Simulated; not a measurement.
# Single-point calculation, with input and output: Rb$_{2}$Te

The run: single-point calculation of Rb$_{2}$Te (Fm-3m, 18 atoms in the cell). Method and program: DFT PBEsol, scalar-relativistic, plane waves, PAW, no spin polarisation.

The structure derives from a Materials Project entry. It belongs to a series of runs on one base structure; here: the relaxed cell repeated 6 times, on the trajectory's mesh.

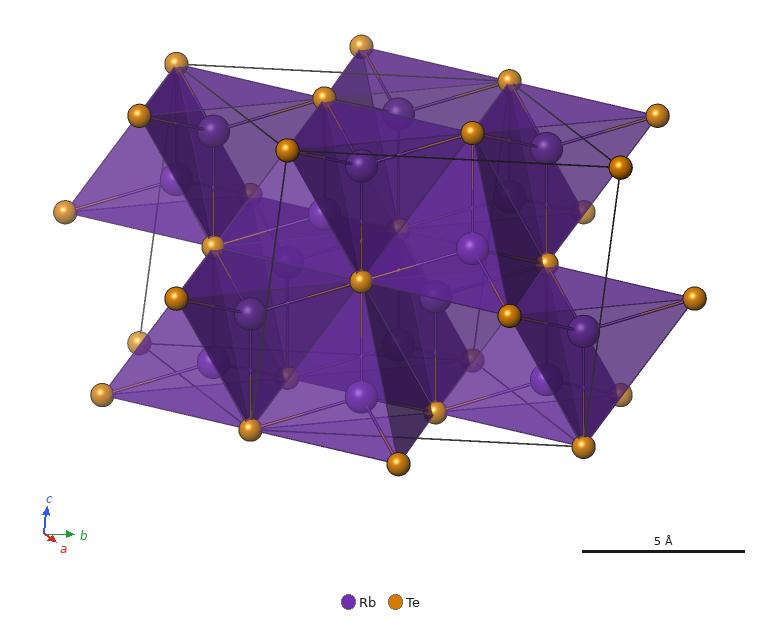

The structure as given in the input (polyhedral view of the cell of the calculation, seen slightly off an axis; polyhedra are completed across the faces of the cell).

## Input
```yaml
crystal:
  lattice:
    - [8.562208858, 4.281104429, -4.281104429]
    - [4.281104429, 8.562208858, 4.281104429]
    - [8.562208858, -4.281104429, 4.281104429]
  atoms:
    - { symbol: Rb, position: [0.4583333333, 0.3333333333, 0.625] }
    - { symbol: Rb, position: [0.7916666667, 0.6666666667, 0.625] }
    - { symbol: Rb, position: [0.9583333333, 0.3333333333, 0.125] }
    - { symbol: Rb, position: [0.2916666667, 0.6666666667, 0.125] }
    - { symbol: Rb, position: [0.625, 0.0, 0.125] }
    - { symbol: Rb, position: [0.125, 1.0, 0.625] }
    - { symbol: Rb, position: [0.375, 1.0, 0.875] }
    - { symbol: Rb, position: [0.7083333333, 0.3333333333, 0.875] }
    - { symbol: Rb, position: [0.875, 0.0, 0.375] }
    - { symbol: Rb, position: [0.2083333333, 0.3333333333, 0.375] }
    - { symbol: Rb, position: [0.5416666667, 0.6666666667, 0.375] }
    - { symbol: Rb, position: [0.0416666667, 0.6666666667, 0.875] }
    - { symbol: Te, position: [0.5, 0.0, 0.5] }
    - { symbol: Te, position: [0.8333333333, 0.3333333333, 0.5] }
    - { symbol: Te, position: [0.0, 0.0, 0.0] }
    - { symbol: Te, position: [0.3333333333, 0.3333333333, 0.0] }
    - { symbol: Te, position: [0.6666666667, 0.6666666667, 0.0] }
    - { symbol: Te, position: [0.1666666667, 0.6666666667, 0.5] }
  symmetry: { detect: false }
basis:
  ecutwfc: 420
kpoints:
  mp_grid: { grid: [2, 2, 2], shift: [0.5, 0.5, 0.5] }
hamiltonian:
  xc: pbesol
scf:
  occupations: { method: gaussian, width: 0.1 }
output:
  forces: true
  stress: true
  eigenvalues: true
```

Run as:
```bash
dft run input.yaml --threads 4 --pin off --max-ram 5120MiB --backend cpu --events-out ev --progress --plain --runs-dir out
```

## Output
```
Engine: dft, x86_64-unknown-linux-gnu
Pseudopotentials: kind: paw
Pseudopotential: Rb, paw, valence charge 9, recommended cutoff 420 eV (normal), Rb.paw
Pseudopotential: Te, paw, valence charge 16, recommended cutoff 420 eV (normal), Te.paw
Functional definition: PBEsol
  exchange = pbesol_x
  correlation = pbesol_c
Crystal: 18 atoms, lattice volume = 941.562 Å³
Basis set: ecut = 420 eV, 18447 PW (Γ), exchange–correlation on 144×144×144 points (8 copies of the dense FFT grid, shifted against one another)
Bands: 123, of which v1, the nominal top of the filled ones, is band 102 counted from 1 (101 counted from 0)
Symmetry: 1 space group operations
k-points: 4 of 8 (time reversal used)
Non-local potential: Rb, projectors of the file, l = 0: 3, l = 1: 2, l = 2: 2
Non-local potential: Te, projectors of the file, l = 0: 2, l = 1: 2, l = 2: 2, l = 3: 2
PAW form: soft (Blöchl's): semilocal exchange-correlation on the pseudo side does not see the compensation charge
PAW frozen core: Rb, regenerated for the run's functional, and the local potential with it (the file was generated under x = pbe(κ = 0.804, μ = 0.2195149727645171), c = pbe(β = 0.06672455060314922))
PAW frozen core: Te, regenerated for the run's functional, and the local potential with it (the file was generated under x = pbe(κ = 0.804, μ = 0.2195149727645171), c = pbe(β = 0.06672455060314922))
PAW one-centre angular grid: Rb, 110 points (default); XC on 64 Gauss nodes
PAW one-centre angular grid: Te, 590 points (default); XC on 64 Gauss nodes
Initial density: superposition of atomic densities (neutral atoms: chi_scale 0, normalization atom), corrected by the library's trained network
Initial wavefunctions: pseudopotential atomic-orbital guess
Functional: x = pbesol(κ = 0.804, μ = 0.12345679012345678), c = pbesol(β = 0.046)
SCF iter   1: F=—  HF=-80030.612821 eV  |F-HF|=—  |Δ(HF+E_count)|=         —  Δρ=1.25e-3  dr2=1.64e-2  ethr=1.77e-3  ⟨swp⟩=16.0  Hψ=2615  notcnv=0
preconditioner: auto → Resta (q_TF=auto, 2.114 Å⁻¹)  ε∞=2.4  [insulator: Δε(μ)=2.297 eV  Ē_g=11.401 eV  σ=0.100 eV  W_gap=1.00  n_scr=152 (ndim 8)  ℏωp=13.3 eV  f_vac=0.190  D(μ)=0.00/eV (n_scr^D=0)  ε∞_Penn≈2.4]
SCF iter   2: F=—  HF=-80030.612441 eV  |F-HF|=—  |Δ(HF+E_count)|=   3.80e-4  Δρ=6.23e-4  dr2=2.36e-3  ethr=8.05e-6  ⟨swp⟩=2.0  Hψ=976  notcnv=0
SCF iter   3: F=—  HF=-80030.613888 eV  |F-HF|=—  |Δ(HF+E_count)|=   1.45e-3  Δρ=2.40e-4  dr2=5.62e-4  ethr=1.16e-6  ⟨swp⟩=2.0  Hψ=475  notcnv=0
automatic band count: iteration 3 solves 118 bands in place of 123: the levels show a gap, and the empty bands left out lie too high to hold charge; the band table lists the bands solved (type scf.n_extra_bands for more)
SCF iter   4: F=—  HF=-80030.614231 eV  |F-HF|=—  |Δ(HF+E_count)|=   3.43e-4  Δρ=2.90e-5  dr2=1.46e-5  ethr=2.76e-7  ⟨swp⟩=2.0  Hψ=504  notcnv=0
SCF iter   5: F=—  HF=-80030.614543 eV  |F-HF|=—  |Δ(HF+E_count)|=   3.13e-4  Δρ=7.27e-6  dr2=1.24e-6  ethr=7.18e-9  ⟨swp⟩=2.5  Hψ=739  notcnv=0
SCF iter   6: F=—  HF=-80030.614548 eV  |F-HF|=—  |Δ(HF+E_count)|=   4.69e-6  Δρ=2.35e-6  dr2=1.20e-7  ethr=6.09e-10  ⟨swp⟩=2.5  Hψ=786  notcnv=0
SCF iter   7: F=-80030.614549 eV  HF=-80030.614549 eV  |F-HF|=6.15e-8  |Δ(HF+E_count)|=   4.53e-7  Δρ=9.68e-7  dr2=2.07e-8  ethr=4.90e-11  ⟨swp⟩=13.0  Hψ=2208  notcnv=0
SCF 1 converged in 7 iterations: F = -80030.614549 eV  dr2 = 2.07e-8
  greatest PAW one-centre occupation: 0.998 electrons in one spin orbital (limit 2), on the Te atom at site 14 (counted from 0), in its partial waves of l = 2
SCF converged after 7 iterations
Free energy (F): -80030.614549 eV
Harris-Foulkes:  -80030.614549 eV  (|F-HF|=6.15e-8)
Internal energy: -80030.614549 eV  (E = F + TS)
E sigma→0 (E₀):  -80030.614549 eV
Fermi energy:    3.822186 eV
--- Per-component energies (eV) ---
  E_band       = -3006.889344
  E_kinetic    = 3398.074206
  E_local      = -18667.965033  (includes V_loc(G=0)·N_el)
  E_nonlocal   = 252.000648
  E_hartree    = 8509.568025
  E_xc         = -2292.294497
  E_vxc        = -2261.739435  (∫ρ·V_xc dr)
  E_paw        = -58343.363350  (= ΣΔE_a)
  E_vpaw       = -2746.403615  (= ΣTr[D̂ρ^β])
  E_aug_tail   = -0.001270  (compensation charges beyond the density's cutoff)
  E_ewald      = -12890.366218
  E_core_change = 3.732940  (= ΣΔE_core)
  E_smearing   = -0.000000  (= −TS)
  E_closure    = -0.000000  (closes the sum)
  Σ components = -80030.614549   (vs F -80030.614549, Δ=0.00e0)
--- Forces (eV/Å), atoms counted from 1 ---
  atom   1  Rb    -0.00001271     0.00001647     0.00001408
  atom   2  Rb    -0.00001019     0.00001738     0.00001188
  atom   3  Rb    -0.00000597     0.00001354     0.00001702
  atom   4  Rb    -0.00000804     0.00001004     0.00001595
  atom   5  Rb    -0.00000511     0.00001186     0.00001502
  atom   6  Rb    -0.00000940     0.00001465     0.00001059
  atom   7  Rb     0.00000972    -0.00001393    -0.00001403
  atom   8  Rb     0.00001068    -0.00001581    -0.00001141
  atom   9  Rb     0.00000507    -0.00001439    -0.00001519
  atom  10  Rb     0.00000880    -0.00001060    -0.00001377
  atom  11  Rb     0.00000885    -0.00001403    -0.00001562
  atom  12  Rb     0.00000944    -0.00001634    -0.00001400
  atom  13  Te     0.00000001    -0.00000774     0.00001231
  atom  14  Te     0.00001867    -0.00002395     0.00000457
  atom  15  Te    -0.00000283     0.00001505    -0.00001181
  atom  16  Te    -0.00000166     0.00000011    -0.00001611
  atom  17  Te    -0.00000927     0.00000017     0.00000032
  atom  18  Te     0.00000541     0.00000741     0.00001426
  max |Σ_I F_I| component: 1.15e-5 eV/Å
--- Stress (GPa, compression-positive) ---
       -0.528107      -0.000582      -0.000582
       -0.000582      -0.526908      -0.000465
       -0.000582      -0.000465      -0.526009
  P = ⅓ Tr σ = -0.5270 GPa (-5.270 kbar)
--- Band table (eV) ---
  k-point 0: bands = ["-31.5415", "-31.5414", "-31.5414", "-31.5413", "-31.5413", "-31.5413", "-31.5413", "-31.5412", "-31.5412", "-31.5412", "-31.5412", "-31.5412", "-31.5412", "-31.5411", "-31.5411", "-31.5411", "-31.5411", "-31.5410", "-31.5382", "-31.5381", "-31.5380", "-31.5380", "-31.5380", "-31.5379", "-31.5379", "-31.5379", "-31.5378", "-31.5378", "-31.5378", "-31.5377", "-23.7065", "-23.6944", "-23.6944", "-23.6944", "-23.6943", "-23.6912", "-23.6889", "-23.6858", "-23.6857", "-23.6857", "-23.6857", "-23.6743", "-8.0760", "-8.0289", "-8.0289", "-7.9934", "-7.9742", "-7.9554", "-7.9213", "-7.9213", "-7.9166", "-7.9135", "-7.9135", "-7.9103", "-7.9085", "-7.8951", "-7.8908", "-7.8739", "-7.8645", "-7.8535", "-7.8096", "-7.7981", "-7.7869", "-7.7816", "-7.7794", "-7.7441", "-7.7441", "-7.7391", "-7.7375", "-7.7342", "-7.7342", "-7.7314", "-7.7301", "-7.7273", "-7.7183", "-7.7183", "-7.7003", "-7.6838", "-5.8379", "-5.6942", "-5.6820", "-5.6749", "-5.6748", "-5.6554", "2.0293", "2.0989", "2.0990", "2.1301", "2.1505", "2.3125", "2.4830", "2.4994", "2.4995", "2.5074", "2.5122", "2.5162", "2.5443", "2.6069", "2.6154", "2.6386", "2.6387", "2.6671", "4.9719", "5.7542", "5.9984", "5.9984", "6.2606", "6.2914", "6.6938", "6.7231", "6.7928", "6.9074", "6.9074", "6.9737", "7.1249", "7.3905", "7.3905", "7.4057"]
  k-point 1: bands = ["-31.5415", "-31.5414", "-31.5414", "-31.5413", "-31.5413", "-31.5413", "-31.5413", "-31.5412", "-31.5412", "-31.5412", "-31.5412", "-31.5412", "-31.5412", "-31.5411", "-31.5411", "-31.5411", "-31.5411", "-31.5410", "-31.5381", "-31.5381", "-31.5380", "-31.5380", "-31.5380", "-31.5379", "-31.5379", "-31.5379", "-31.5378", "-31.5378", "-31.5378", "-31.5377", "-23.7048", "-23.6985", "-23.6962", "-23.6939", "-23.6923", "-23.6900", "-23.6900", "-23.6878", "-23.6861", "-23.6840", "-23.6819", "-23.6759", "-8.0738", "-8.0603", "-8.0159", "-7.9968", "-7.9699", "-7.9588", "-7.9562", "-7.9231", "-7.9200", "-7.9019", "-7.8886", "-7.8881", "-7.8860", "-7.8696", "-7.8519", "-7.8412", "-7.8399", "-7.8282", "-7.8281", "-7.8252", "-7.8233", "-7.8178", "-7.8044", "-7.8033", "-7.7842", "-7.7674", "-7.7515", "-7.7421", "-7.7255", "-7.7186", "-7.7111", "-7.7002", "-7.6983", "-7.6945", "-7.6884", "-7.6864", "-5.8055", "-5.7227", "-5.6996", "-5.6767", "-5.6613", "-5.6514", "2.0957", "2.1354", "2.1884", "2.1965", "2.2332", "2.2753", "2.2755", "2.4210", "2.4375", "2.4766", "2.5282", "2.5283", "2.5285", "2.5856", "2.5964", "2.6245", "2.6578", "2.6677", "5.2820", "5.8105", "5.8434", "6.0336", "6.1418", "6.1481", "6.8278", "6.8469", "6.8504", "6.9130", "6.9801", "7.1866", "7.1951", "7.1952", "7.3219", "7.3242"]
  k-point 2: bands = ["-31.5415", "-31.5414", "-31.5414", "-31.5413", "-31.5413", "-31.5413", "-31.5413", "-31.5412", "-31.5412", "-31.5412", "-31.5412", "-31.5412", "-31.5412", "-31.5411", "-31.5411", "-31.5411", "-31.5411", "-31.5410", "-31.5382", "-31.5381", "-31.5380", "-31.5380", "-31.5380", "-31.5379", "-31.5379", "-31.5379", "-31.5378", "-31.5378", "-31.5378", "-31.5377", "-23.7033", "-23.6977", "-23.6975", "-23.6944", "-23.6944", "-23.6943", "-23.6858", "-23.6857", "-23.6857", "-23.6827", "-23.6826", "-23.6774", "-8.0760", "-8.0412", "-8.0289", "-7.9742", "-7.9554", "-7.9422", "-7.9415", "-7.9386", "-7.9213", "-7.9166", "-7.9135", "-7.9024", "-7.8951", "-7.8821", "-7.8821", "-7.8642", "-7.8535", "-7.8386", "-7.8363", "-7.8096", "-7.8065", "-7.8005", "-7.7794", "-7.7566", "-7.7566", "-7.7476", "-7.7441", "-7.7391", "-7.7375", "-7.7342", "-7.7183", "-7.7116", "-7.7078", "-7.7066", "-7.7003", "-7.6838", "-5.7853", "-5.7209", "-5.6942", "-5.6811", "-5.6748", "-5.6554", "1.9736", "2.0292", "2.0991", "2.1262", "2.1301", "2.2048", "2.4994", "2.5162", "2.5384", "2.5386", "2.5444", "2.5583", "2.5786", "2.6068", "2.6269", "2.6385", "2.6484", "2.6671", "5.4484", "5.7542", "5.8293", "5.9984", "6.0499", "6.2606", "6.7231", "6.7929", "6.8905", "6.9073", "6.9862", "7.1317", "7.1318", "7.2291", "7.2972", "7.3905"]
  k-point 3: bands = ["-31.5415", "-31.5414", "-31.5414", "-31.5413", "-31.5413", "-31.5413", "-31.5413", "-31.5412", "-31.5412", "-31.5412", "-31.5412", "-31.5412", "-31.5412", "-31.5411", "-31.5411", "-31.5411", "-31.5411", "-31.5410", "-31.5382", "-31.5381", "-31.5380", "-31.5380", "-31.5380", "-31.5379", "-31.5379", "-31.5379", "-31.5378", "-31.5378", "-31.5378", "-31.5377", "-23.7025", "-23.6985", "-23.6985", "-23.6962", "-23.6923", "-23.6922", "-23.6878", "-23.6878", "-23.6840", "-23.6819", "-23.6818", "-23.6781", "-8.0706", "-8.0159", "-8.0082", "-7.9968", "-7.9562", "-7.9510", "-7.9409", "-7.9287", "-7.9287", "-7.9245", "-7.9204", "-7.9200", "-7.8950", "-7.8886", "-7.8860", "-7.8696", "-7.8413", "-7.8399", "-7.8233", "-7.8178", "-7.8044", "-7.8033", "-7.7926", "-7.7842", "-7.7624", "-7.7515", "-7.7368", "-7.7255", "-7.7251", "-7.7132", "-7.7132", "-7.7111", "-7.7101", "-7.7043", "-7.7002", "-7.6833", "-5.7586", "-5.7227", "-5.6996", "-5.6994", "-5.6767", "-5.6545", "2.0217", "2.0934", "2.1268", "2.1355", "2.1883", "2.1966", "2.4210", "2.4375", "2.4404", "2.5283", "2.5802", "2.5803", "2.5855", "2.5927", "2.5963", "2.6246", "2.6273", "2.6607", "5.7353", "5.8207", "5.9377", "6.0336", "6.1418", "6.1481", "6.6435", "6.8277", "6.8468", "6.8505", "6.8877", "6.9526", "7.1207", "7.3219", "7.3242", "7.4058"]
```

## Key numbers

- outcome: converged
- space group (tolerance 0.01 Å): Fm-3m (225)
- electrons treated: 204
- free energy: −80030.6145 eV
- Fermi energy: 3.822 eV
- gap on the k-point mesh: 2.30 eV
- pressure: −0.53 GPa
- largest force (length of the vector): under 0.001 eV/Å
- hardware: 4 threads of Intel Xeon (Sapphire Rapids), 64 GiB of memory available, shared host
- wall time: 8.1 s (CPU time 30 s)
- peak memory: 2.3 GiB
